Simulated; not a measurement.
TiGa3: single-point calculation

System: TiGa3 (I4/mmm, 4 atoms in the cell).
Method: DFT PBEsol, scalar-relativistic, plane waves, PAW, no spin polarisation.

The structure derives from an entry of the Crystallography Open Database. It belongs to a series of runs on one base structure; here: the database's cell and atoms.

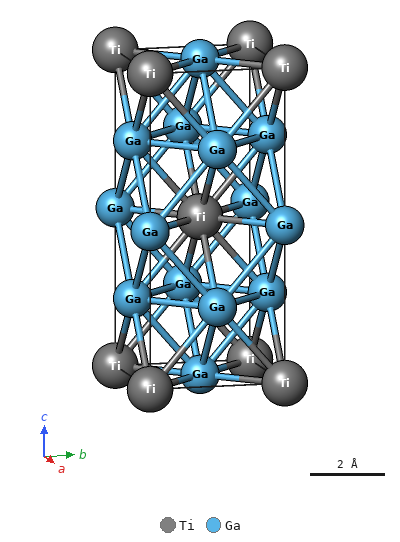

**Figure 1.** The structure (ball-and-stick view of the cell 2 times as large as that of the calculation, set on its symmetry axes, seen slightly off an axis). An atom can appear more than once, as a periodic image. Near neighbours in the periodic cell (some may lie outside the picture): Ti has 12 Ga at 2.68 to 2.90 Å; Ga has 8 Ga at 2.68 to 2.90 Å and 4 Ti at 2.68 to 2.90 Å.

**Input**
```yaml
crystal:
  lattice:
    - [-1.8975, 1.8975, 4.374]
    - [1.8975, -1.8975, 4.374]
    - [1.8975, 1.8975, -4.374]
  atoms:
    - { symbol: Ti, position: [0.0, 0.0, 0.0] }
    - { symbol: Ga, position: [0.5, 0.5, 0.0] }
    - { symbol: Ga, position: [0.75, 0.25, 0.5] }
    - { symbol: Ga, position: [0.25, 0.75, 0.5] }
basis:
  ecutwfc: 420
kpoints:
  mp_grid: { grid: [16, 16, 16] }
hamiltonian:
  xc: pbesol
scf:
  occupations: { method: gaussian, width: 0.1 }
output:
  forces: true
  stress: true
  eigenvalues: true
  populations: true
```

Machine: 1 thread of Arm Neoverse V2, 24 GiB of memory available, shared host.

Launch command:
```bash
dft run input.yaml --threads 1 --pin off --max-ram 2560MiB --backend cpu --events-out ev --progress --plain --runs-dir out
```

**Log**
```
Engine: dft, aarch64-unknown-linux-gnu
Pseudopotentials: kind: paw
Pseudopotential: Ti, paw, valence charge 12, recommended cutoff 420 eV (normal), Ti.paw
Pseudopotential: Ga, paw, valence charge 13, recommended cutoff 420 eV (normal), Ga.paw
Functional definition: PBEsol
  exchange = pbesol_x
  correlation = pbesol_c
Crystal: 4 atoms, lattice volume = 62.994 Å³
Basis set: ecut = 420 eV, 1227 PW (Γ), exchange–correlation on 72×72×72 points (8 copies of the dense FFT grid, shifted against one another)
Bands: 31, of which v1, the nominal top of the filled ones, is band 26 counted from 1 (25 counted from 0)
Symmetry: 16 space group operations
Space group: I4/mmm (ITA 139), of the structure as read, at distance tolerance 4.0e-5 Å
k-points: 349 of 4096
Non-local potential: Ti, projectors of the file, l = 0: 3, l = 1: 2, l = 2: 3, l = 3: 1
Non-local potential: Ga, projectors of the file, l = 0: 2, l = 1: 2, l = 2: 3, l = 3: 1
PAW form: soft (Blöchl's): semilocal exchange-correlation on the pseudo side does not see the compensation charge
PAW frozen core: Ti, regenerated for the run's functional, and the local potential with it (the file was generated under x = pbe(κ = 0.804, μ = 0.2195149727645171), c = pbe(β = 0.06672455060314922))
PAW frozen core: Ga, regenerated for the run's functional, and the local potential with it (the file was generated under x = pbe(κ = 0.804, μ = 0.2195149727645171), c = pbe(β = 0.06672455060314922))
PAW one-centre angular grid: Ti, 590 points (default); XC on 64 Gauss nodes
PAW one-centre angular grid: Ga, 590 points (default); XC on 64 Gauss nodes
Initial density: superposition of atomic densities (neutral atoms: chi_scale 0, normalization atom), corrected by the library's trained network
Initial wavefunctions: pseudopotential atomic-orbital guess
Functional: x = pbesol(κ = 0.804, μ = 0.12345679012345678), c = pbesol(β = 0.046)
SCF iter   1: F=—  HF=-13705.232618 eV  |F-HF|=—  |Δ(HF+E_count)|=         —  Δρ=7.47e-3  dr2=4.34e-2  ethr=1.77e-3  ⟨swp⟩=5.6  Hψ=44843  notcnv=0
preconditioner: auto → Kerker (q_TF=auto, 2.634 Å⁻¹)  [metal: Δε(μ)=0.017 eV  Ē_g=13.725 eV  σ=0.100 eV  W_gap=0.10  n_scr=14 (ndim 8)  ℏωp=30.7 eV  f_vac=0.000  D(μ)=1.47/eV (n_scr^D=10)]
SCF iter   2: F=—  HF=-13705.226290 eV  |F-HF|=—  |Δ(HF+E_count)|=   6.33e-3  Δρ=3.34e-3  dr2=1.02e-2  ethr=8.52e-5  ⟨swp⟩=2.1  Hψ=15379  notcnv=0  defer=214
SCF iter   3: F=—  HF=-13705.224985 eV  |F-HF|=—  |Δ(HF+E_count)|=   1.30e-3  Δρ=8.56e-4  dr2=3.67e-4  ethr=1.99e-5  ⟨swp⟩=2.3  Hψ=14265  notcnv=0  defer=214
SCF iter   4: F=—  HF=-13705.224761 eV  |F-HF|=—  |Δ(HF+E_count)|=   2.24e-4  Δρ=3.12e-4  dr2=6.54e-5  ethr=7.20e-7  ⟨swp⟩=2.0  Hψ=17907  notcnv=0  defer=214
SCF iter   5: F=—  HF=-13705.224748 eV  |F-HF|=—  |Δ(HF+E_count)|=   1.28e-5  Δρ=8.11e-5  dr2=7.43e-6  ethr=1.28e-7  ⟨swp⟩=2.0  Hψ=18283  notcnv=0  defer=217
SCF iter   6: F=—  HF=-13705.224747 eV  |F-HF|=—  |Δ(HF+E_count)|=   1.79e-6  Δρ=1.23e-5  dr2=1.52e-7  ethr=1.46e-8  ⟨swp⟩=2.0  Hψ=12537  notcnv=0  defer=217
SCF iter   7: F=-13705.224747 eV  HF=-13705.224747 eV  |F-HF|=7.97e-9  |Δ(HF+E_count)|=   2.49e-8  Δρ=2.85e-6  dr2=4.92e-9  ethr=1.96e-10  ⟨swp⟩=7.7  Hψ=44933  notcnv=0
SCF 1 converged in 7 iterations: F = -13705.224747 eV  dr2 = 4.92e-9
  greatest PAW one-centre occupation: 0.999 electrons in one spin orbital (limit 2), on the Ti atom at site 0 (counted from 0), in its partial waves of l = 0
```

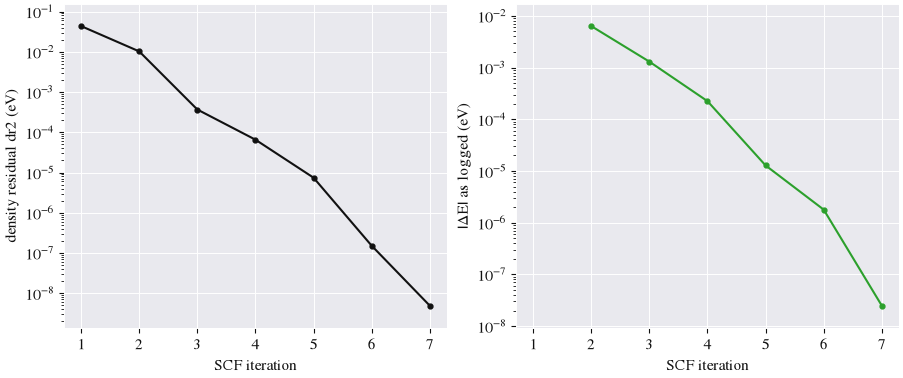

**Figure 2.** Convergence of the self-consistent field: density residual dr2 and size of the energy change against the SCF iteration. The residual falls at every step.

```
SCF converged after 7 iterations
Free energy (F): -13705.224747 eV
Harris-Foulkes:  -13705.224747 eV  (|F-HF|=7.97e-9)
Internal energy: -13705.217256 eV  (E = F + TS)
E sigma→0 (E₀):  -13705.221001 eV
Entropy (-TS):   -0.007490 eV (-1.873 meV/atom)
Fermi energy:    12.607874 eV
--- Per-component energies (eV) ---
  E_band       = -157.230237
  E_kinetic    = 622.270720
  E_local      = -5728.049753  (includes V_loc(G=0)·N_el)
  E_nonlocal   = 1283.170767
  E_hartree    = 2680.495556
  E_xc         = -305.569468
  E_vxc        = -300.000266  (∫ρ·V_xc dr)
  E_paw        = -6865.972128  (= ΣΔE_a)
  E_vpaw       = -1395.611250  (= ΣTr[D̂ρ^β])
  E_aug_tail   = -0.000249  (compensation charges beyond the density's cutoff)
  E_ewald      = -5394.291019
  E_core_change = 2.728318  (= ΣΔE_core)
  E_smearing   = -0.007490  (= −TS)
  E_closure    = -0.000000  (closes the sum)
  Σ components = -13705.224747   (vs F -13705.224747, Δ=0.00e0)
--- Forces (eV/Å), atoms counted from 1 ---
  atom   1  Ti    -0.00000000     0.00000000     0.00000000
  atom   2  Ga     0.00000000    -0.00000000    -0.00000000
  atom   3  Ga    -0.00000000     0.00000000     0.00000000
  atom   4  Ga     0.00000000     0.00000000     0.00000000
  max |Σ_I F_I| component: 1.39e-17 eV/Å
--- Stress (GPa, compression-positive) ---
       -4.025876       0.000000      -0.000000
        0.000000      -4.025876      -0.000000
        0.000000       0.000000      -2.868138
  P = ⅓ Tr σ = -3.6400 GPa (-36.400 kbar)
--- Band table (eV; the first three rows and the last of 349) ---
  k-point 0: bands = ["-43.9320", "-20.3456", "-20.3456", "-20.2685", "-2.3889", "-2.2633", "-2.2266", "-2.0943", "-2.0943", "-2.0552", "-2.0552", "-1.9896", "-1.9863", "-1.9850", "-1.8610", "-1.8337", "-1.8337", "-1.8180", "-1.6650", "1.3305", "8.6697", "9.4791", "11.3388", "11.3388", "11.4276", "13.0158", "13.7054", "14.6953", "14.6953", "15.6721", "16.0686"]
  k-point 1: bands = ["-43.9319", "-20.3469", "-20.3466", "-20.2683", "-2.3778", "-2.2537", "-2.2186", "-2.1001", "-2.0878", "-2.0562", "-2.0557", "-1.9848", "-1.9836", "-1.9813", "-1.8677", "-1.8424", "-1.8320", "-1.8240", "-1.6797", "1.4149", "8.7282", "9.4721", "10.7906", "11.3092", "11.3178", "13.2257", "13.6043", "14.7544", "14.7996", "15.4124", "15.7375"]
  k-point 2: bands = ["-43.9316", "-20.3506", "-20.3493", "-20.2678", "-2.3496", "-2.2266", "-2.1942", "-2.1138", "-2.0700", "-2.0595", "-2.0573", "-1.9772", "-1.9721", "-1.9705", "-1.8838", "-1.8665", "-1.8410", "-1.8366", "-1.7148", "1.6678", "8.8855", "9.4376", "9.9257", "11.0161", "11.2630", "12.3437", "14.4338", "14.8498", "14.8893", "14.9164", "15.7765"]
  k-point 348: bands = ["-43.9320", "-20.3456", "-20.3456", "-20.2713", "-2.3762", "-2.3291", "-2.2445", "-2.2445", "-2.1602", "-2.0955", "-1.9984", "-1.9740", "-1.8971", "-1.8971", "-1.8325", "-1.8325", "-1.8215", "-1.7667", "-1.6650", "2.8555", "4.0381", "10.5148", "11.4332", "11.4332", "12.5029", "13.5022", "13.5022", "13.7242", "15.6450", "16.8165", "18.1859"]
--- Löwdin populations: 4 sites ---
  site symbol       q [e]
     0     Ti     11.3236
     1     Ga     13.2183
     2     Ga     13.1823
     3     Ga     13.1823
  spilling = 0.001835 (of n_electrons = 51.000000)
```

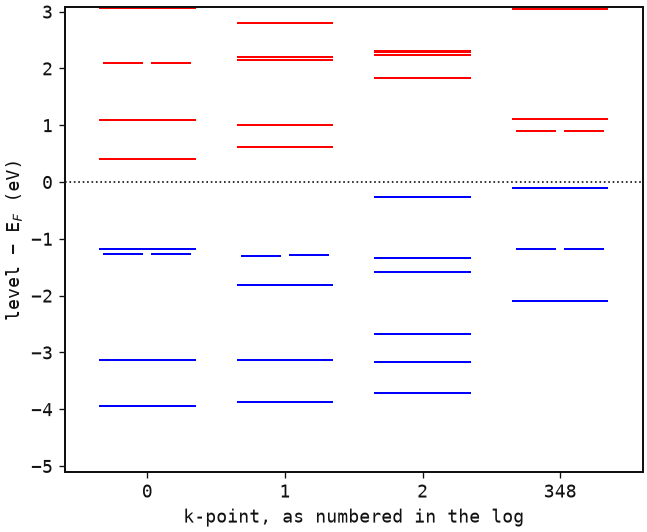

**Figure 3.** Kohn–Sham levels near the Fermi level (dotted) at the few k-points that the log prints; levels within 0.02 eV of each other stand side by side. The system is metallic on the full mesh.

**Summary**

```tsv
quantity	value
outcome	converged
space group (tolerance 0.01 Å)	I4/mmm (139)
electrons treated	51
free energy	−13705.2247 eV
Fermi energy	12.608 eV
gap on the k-point mesh	none (metallic)
pressure	−3.64 GPa
largest force (length of the vector)	under 0.001 eV/Å
wall time	38 s
peak memory	0.71 GiB
```
